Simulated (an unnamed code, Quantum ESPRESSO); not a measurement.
# MgBr2 (model structure) sheet: optical absorption, part 4 of 4

Wanted: the polarisability per area and the absorbance of a MgBr2 (model structure) sheet. The structure is a model built here, which may or may not match a known phase. The cell is first relaxed with the unnamed code.

Quantum ESPRESSO 7.5; DFT, PBE, plane waves with norm-conserving potentials (PseudoDojo), scalar-relativistic, independent-particle optical response without local fields and without the non-local commutator.

So far. Step 3 (Ground state): There is a gap, 4.76 eV on this mesh (points off the mesh can give less), so no carriers' term is needed.

### Step 6. Dielectric function

With the density converged, the vertical transitions are summed over the zone.

This step: DFT, PBE, plane waves with norm-conserving potentials (PseudoDojo), scalar-relativistic, independent-particle optical response without local fields and without the non-local commutator (Quantum ESPRESSO 7.5).

File epsilon.in:

```
&inputpp
  prefix = 'x'
  outdir = './tmp'
  calculation = 'eps'
/
&energy_grid
  smeartype = 'gauss'
  intersmear = 0.2
  wmin = 0.0
  wmax = 15
  nw = 500
/
```

Started as:

```bash
$ mpirun -n 4 epsilon.x -nk 4 -in epsilon.in
```

What it wrote:

```text
[banner, memory and clock lines left out]

     Broadcasting variables...

     IMPORTANT: XC functional enforced from input :
     Exchange-correlation= PBE
                           (   1   4   3   4   0   0   0)
     Any further DFT definition will be discarded

     G-vector sticks info

     Fermi energy [eV] is: -4.23296
     The system is a dielectric...
     metallic system: redefining wmin =     0.000000

     Performing eps calculation...

     xx,yy,zz plasmon frequences [eV] are:     7.973180887    7.973180887    7.882138113
```

Read-outs, printed or worked out from the files:

| Item | Value |
| --- | --- |
| static polarisability along x | 1.370 Å |
| strongest absorbance peak | 9.809 eV |
| peak absorbance | 17.78 % |

Some rows of epsi_x.dat:

```text
# energy grid [eV]     epsi_x  epsi_y  epsi_z
#
    0.120240481    0.000352540    0.000352540    0.000276976
    0.841683367    0.002538956    0.002538956    0.001986175
    1.563126253    0.005077880    0.005077880    0.003926121
    2.284569138    0.008444351    0.008444351    0.006385691
    3.006012024    0.013657043    0.013657043    0.009910083
    3.727454910    0.023955776    0.023955776    0.015865465
    4.448897796    0.066978149    0.066978149    0.029893465
    5.170340681    0.507023552    0.507023552    0.253594289
    5.891783567    0.428173248    0.428173248    0.537799791
    6.613226453    2.116206007    2.116206007    0.776742234
    7.334669339    2.523836280    2.523836280    1.832618463
    8.056112224    1.790376764    1.790376764    2.356075383
    8.777555110    1.891954875    1.891954876    3.011419842
    9.498997996    1.664010542    1.664010542    1.785149115
   10.220440882    1.627150156    1.627150156    1.470974194
   10.941883768    0.762070544    0.762070544    0.831061423
   11.663326653    0.676705885    0.676705885    0.531252792
   12.384769539    0.491264801    0.491264801    0.457310860
   13.106212425    0.473710670    0.473710670    0.401149640
   13.827655311    0.265518170    0.265518170    0.319175239
   14.549098196    0.227017022    0.227017022    0.298019394
```

The absorbance of the free sheet, E ∥ x or y has structure finer than the step of the table below, so its rows give means over 1 eV, whole bins alone (the curve runs from 0 to 15 eV). Peaks (eV: height): 7.2: 16.7, 9.2: 15.8, 9.8: 17.8.

Values under the direct gap are tails of Lorentzian lines. Table of absorbance of the free sheet, E ∥ x or y by photon energy; means over each step:

| photon energy (eV) | absorbance of the free sheet, E ∥ x or y (%) |
| --- | --- |
| 1 | 0.00324 |
| 2 | 0.0140 |
| 3 | 0.0411 |
| 4 | 0.143 |
| 5 | 1.77 |
| 6 | 4.19 |
| 7 | 13.9 |
| 8 | 12.1 |
| 9 | 14.1 |
| 10 | 14.5 |
| 11 | 7.52 |
| 12 | 6.29 |
| 13 | 5.60 |
| 14 | 3.30 |

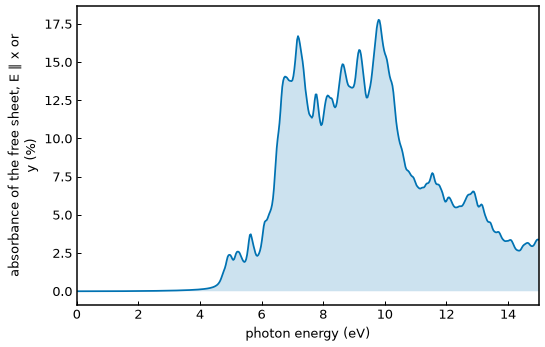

Absorbance of the free sheet, E ∥ x or y, plotted against photon energy.

The Im polarisability per area, E ∥ x or y has structure finer than the step of the table below, so its rows give means over 1 eV, whole bins alone (the curve runs from 0 to 15 eV). Peaks (eV: height): 7.2: 4.43, 9.2: 3.24, 9.8: 3.51.

Values under the direct gap are tails of Lorentzian lines. Im polarisability per area, E ∥ x or y against photon energy; means over each step:

| photon energy (eV) | Im polarisability per area, E ∥ x or y (Å) |
| --- | --- |
| 1 | 0.00467 |
| 2 | 0.0107 |
| 3 | 0.0211 |
| 4 | 0.0548 |
| 5 | 0.559 |
| 6 | 1.14 |
| 7 | 3.66 |
| 8 | 2.72 |
| 9 | 2.88 |
| 10 | 2.71 |
| 11 | 1.17 |
| 12 | 0.885 |
| 13 | 0.721 |
| 14 | 0.385 |

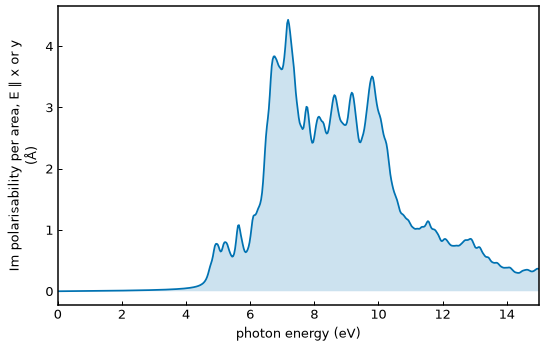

Im polarisability per area, E ∥ x or y, plotted against photon energy.

Re polarisability per area, E ∥ x or y against photon energy:

| photon energy (eV) | Re polarisability per area, E ∥ x or y (Å) |
| --- | --- |
| 0 | 1.37 |
| 1 | 1.39 |
| 2 | 1.47 |
| 3 | 1.62 |
| 4 | 1.93 |
| 5 | 2.33 |
| 6 | 3.18 |
| 7 | 2.09 |
| 8 | 0.754 |
| 9 | 0.140 |
| 10 | -1.48 |
| 11 | -1.36 |
| 12 | -1.05 |
| 13 | -1.03 |
| 14 | -0.822 |
| 15 | -0.611 |

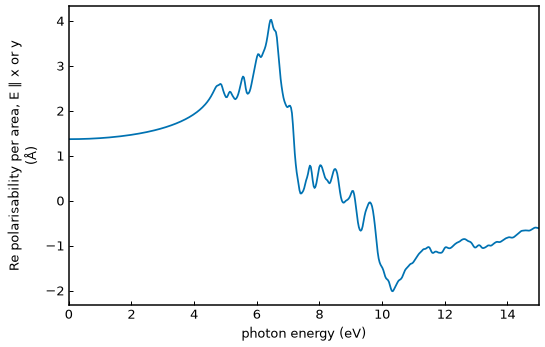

Re polarisability per area, E ∥ x or y, plotted against photon energy.

### Step 7. Outcome

| Property | Result |
| --- | --- |
| static polarisability along x | 1.37 Å |
| strongest absorbance peak | 9.81 eV |
| peak absorbance | 17.8 % |

At this level (PBE, independent particles) the MgBr2 sheet has a static in-plane polarisability of 1.37 Å and absorbs 0.0 % of green light at normal incidence. In the base run the highest peak of the absorbance is 17.8 % of normally incident light, at 9.81 eV (E ∥ x, up to 15 eV). Excitons and phonon-assisted transitions are missing, and so are local fields; PBE gaps are as a rule too small, which pulls the onset down and the polarisability up. epsilon.x leaves out the commutator of the non-local potential, so its intensities are off, as a rule too high. The sum runs over mesh points, so small or evenly spaced maxima can still be ripples of the mesh. In the base run the cell is 19.0 Å high, and the in-plane polarisability is (ε − 1) times that height over 4π; a run in another cell uses its own height. The mesh misses the corner K of the hexagonal zone, so gaps read from it can be too wide where band edges lie there.

[Machine, clock, banner and «Message from routine» lines are left out of the logs.]

[Logs are printed without paths, hosts, clocks, repeated set-up lines and the standing remarks that a program may print on its own settings, such as how far it seeks lower states.]

[Hosts, paths, dates, database ids (printed as entryN), source tags and the programs' standing remarks are cut or masked in the printed files.]
